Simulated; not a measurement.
# Band structure of MoSe₂

MoSe₂ (space group P6₃/mmc, No. 194), a = 3.288 Å and c = 12.900 Å. The bands below were taken from an r²SCAN calculation with spin–orbit coupling by the program (a plane-wave cutoff of 500 eV and 9 × 9 × 2 k-points). Dots are the computed points. Zero is the top of the valence band.

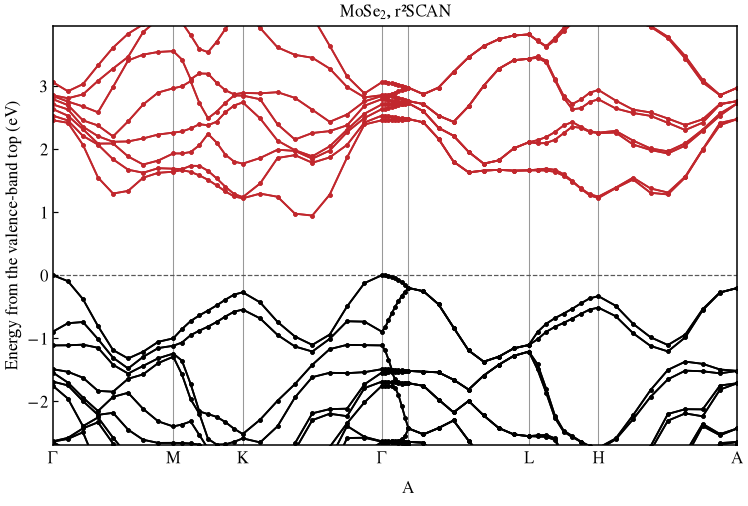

Along this path the valence-band top lies at Γ and the conduction-band bottom between K and Γ (about 50 % of the way from K). The gap between them is 0.95 eV and indirect; the smallest vertical gap is 1.49 eV, at K.

Run times and hardware (r2SCAN, spin-orbit, MoSe2, 6 atoms, k-mesh 9×9×2, cutoff 500 eV), all on 4 threads of Arm Neoverse V2, shared host:

| run | dense mesh | wall time |
| --- | --- | --- |
| SCF | – | 51 s |
| SCF, dense-mesh levels and bands, from a saved state | 12×12×4 | 3.7 min |
